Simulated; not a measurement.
# Energies of collinear orders in MnSe

MnSe in the cubic space group Fm3̄m, a = 5.440 Å. Several collinear patterns were run to self-consistency, and a Heisenberg model was made from the exchange couplings of one of them. Level: PBE+U, with U = 4 eV on Mn d.

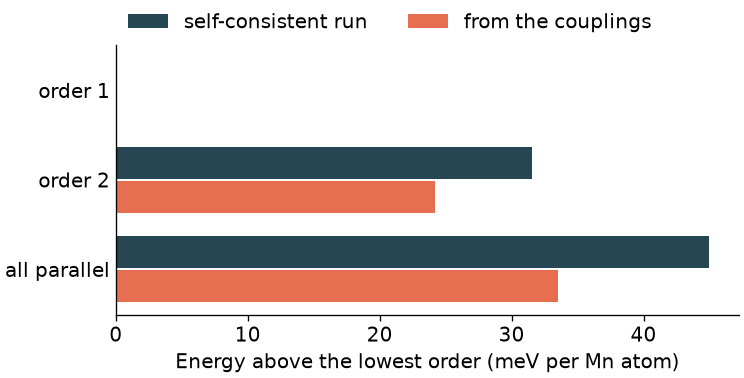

The table tells how many Mn neighbours at a given distance are antiparallel, for the strongest couplings that tell these orders apart (J in meV). Turning one neighbour from parallel to antiparallel adds 2J to the energy per atom. Other couplings, not listed, change the energies by up to 1.90 meV.

| order | of 6 at 5.44 Å (J = −2.14) | of 24 at 6.66 Å (J = −0.14) | of 24 at 8.60 Å (J = −0.11) | self-consistent (meV) | from couplings (meV) |
| --- | --- | --- | --- | --- | --- |
| order 1 | 6 | 12 | 12 | 0.00 | 0.00 |
| order 2 | 0 | 16 | 16 | 31.6 | 24.2 |
| all parallel | 0 | 0 | 0 | 45.0 | 33.5 |

Of the three collinear orders, order 1 is lowest, 31.6 meV under order 2. By the couplings that comes mainly from the neighbours at 5.44 Å, of which 6 point the other way in order 1 and none in order 2. The parallel order costs the most, 45.0 meV. Other patterns weren't tried. The couplings, taken from small rotations in the lowest state, give these energies only roughly: they are off by up to 11.5 meV. The measured Néel temperature is about 130 K (arXiv:1410.6562).

Unless a measurement is named, the values are calculated.

Wall times of the underlying runs (PBE+U, spin-polarised, MnSe, cutoff 420 eV), all on 4 threads of AMD EPYC 9R45 (Zen 5), shared host:

| run | atoms | k-mesh | wall time |
| --- | --- | --- | --- |
| SCF | 2 | 8×8×8 | 1.2 s |
| SCF | 4 | 8×4×8 | 0.98 s |
| SCF | 4 | 8×8×4 | 2.6 s |
| SCF, exchange couplings and bands, from a saved state | 4 | 8×8×4 | 4.4 min |

Each time is that of one step. Some steps read the files of earlier runs, which need not all be listed here.
